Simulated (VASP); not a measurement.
# Neighbours in EuMg₂Bi₂, shell by shell

EuMg₂Bi₂ in the trigonal space group P3̄m1; a = 4.780 Å and c = 7.787 Å. Cell and atoms were relaxed with PBEsol+U in VASP.

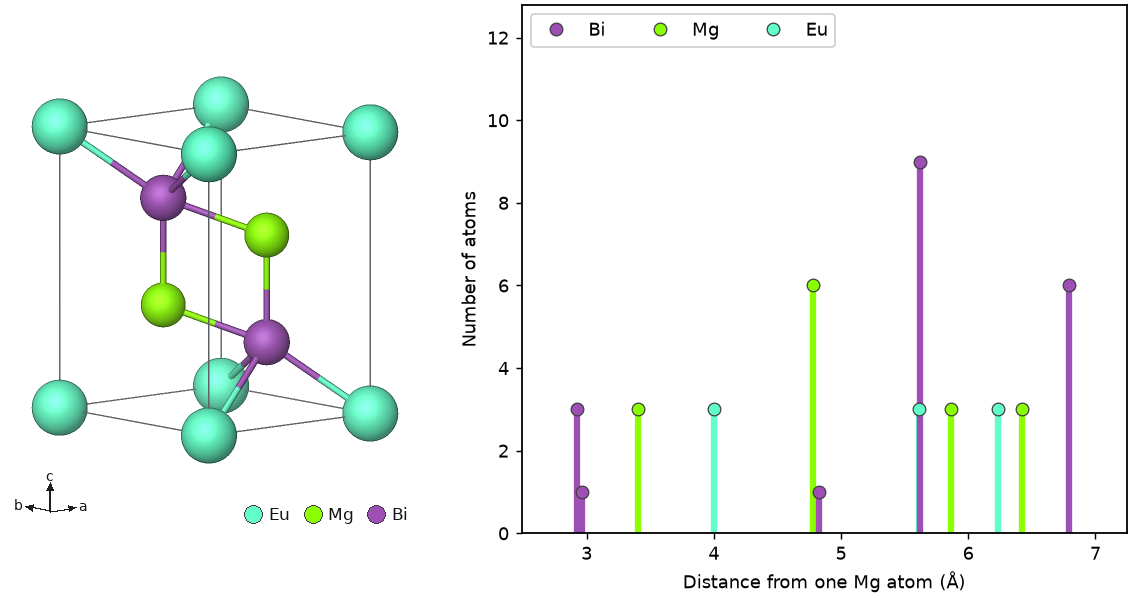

Counting outward from one Mg, the atoms come in shells: 3 Bi at 2.93 Å, 1 Bi at 2.96 Å, 3 Mg at 3.40 Å and 3 Eu at 4.00 Å. These are the distances at which a pair distribution function of the crystal peaks. The nearest other Mg atoms lie 3.40 Å away, 1.16 times as far as the first shell.

```
distance (Å)  element  atoms
       2.928       Bi      3
       2.964       Bi      1
       3.400       Mg      3
       4.004       Eu      3
       4.780       Mg      6
       4.824       Bi      1
       5.612       Eu      3
       5.618       Bi      9
       5.866       Mg      3
       6.236       Eu      3
       6.424       Mg      3
       6.791       Bi      6
```

Measured cost: 4.4 min on 4 MPI ranks of Intel Xeon Platinum 8488C (Sapphire Rapids), shared host (VASP, cell relaxation, PBEsol+U, spin-polarised, EuMg2Bi2, 5 atoms, k-mesh 6×6×3, cutoff 450 eV).
